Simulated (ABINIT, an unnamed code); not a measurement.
CaC2 (I4/mmm), treated twice.

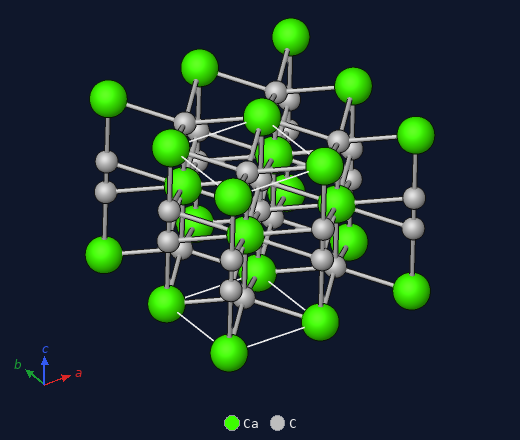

The structure (calcium green, carbon light grey). 2×2×1 conventional cells are drawn. Some periodic images of atoms are drawn too.

The structure is tetragonal, space group I4/mmm (No. 139). The conventional cell has a = 3.869 Å, b = 3.869 Å, c = 6.404 Å, α = 90.00°, β = 90.00°, γ = 90.00°. Nearest to Ca lie 10 C at 2.58 to 2.81 Å. C has 1 C at 1.25 Å and 5 Ca at 2.58 to 2.81 Å nearest. Farther neighbours are not listed.

```yaml
crystal:
  lattice:
    - [-1.93430, 1.93430, 3.20211]
    - [1.93430, -1.93430, 3.20211]
    - [1.93430, 1.93430, -3.20211]
  atoms:
    - { symbol: Ca, position: [0.00000, 0.00000, 0.00000] }
    - { symbol: C, position: [0.59789, 0.59789, 0.00000] }
    - { symbol: C, position: [0.40211, 0.40211, 0.00000] }
```

The cell and positions are those that the Materials Project relaxed with its own functionals (PBE, PBE+U or r2SCAN), kept fixed.

The first (ABINIT, G0W0 on PBEsol, norm-conserving files, 4×4×4 mesh, 53 bands, screening to 114.3 eV, Godby-Needs plasmon pole) moved the gap on the mesh from 1.21 eV to 2.98 eV.

Question: What gap does the second give (ABINIT, G0W0 on PBEsol, norm-conserving files, 4×4×4 mesh, 53 bands, screening to 114.3 eV, von der Linden-Horsch plasmon pole)?

3.00 eV, that is +0.02 eV from the first. These two treatments agree here; that need not hold for other pole counts or grids.

In the G0W0 run levels were corrected at 3 k points alone, so a gap called «on the mesh» is the least over those, and an edge elsewhere would be missed.

The 4×4×4 mesh is coarse for this cell, which bears on the long-range parts of exchange and screening.

Wall times in the study that this comes from, which may hold more runs than are used here (ABINIT, PBEsol, CaC2, 3 atoms, cutoff 37 Ha), all on 4 MPI ranks of Arm Neoverse V2, shared host:

| run | k-mesh | bands | screening cutoff | frequencies | runs | wall time |
| --- | --- | --- | --- | --- | --- | --- |
| SCF | 8×8×8 | – | – | – | 1 | 26 s |
| states at fixed density | 4×4×4 | 125 | – | – | 1 | 1.7 min |
| screening | 4×4×4 | 53 | 4.2 Ha | plasmon pole | 1 | 56 s |
| G0W0 self-energy | 4×4×4 | 53 | 4.2 Ha | plasmon pole | 2 | 12 to 13 s each |

Each time is that of one step. Some steps read the files of earlier runs, which need not all be listed here.

[Paths, hosts, dates, memory and timing lines, banners, echoed tables and standing remarks are left out of the program output.]

[Logs are printed without paths, hosts, clocks, repeated set-up lines and the standing remarks that a program may print on its own settings, such as how far it seeks lower states.]

[Runs of the session that timed out or met a known fault of the program may be left out.]

[Hosts, paths, dates, database ids (printed as entryN), source tags and the programs' standing remarks are cut or masked in the printed files.]

[G0W0 gaps are taken among the corrected bands and points alone; a level outside them can change the order at an edge.]

[Where the unnamed code stands beside ABINIT at settings called matched, ABINIT's density can come from a denser mesh and the files from another edition; pairs whose starting gaps differed by over 0.03 eV were left out, so agreement reads better than it is.]
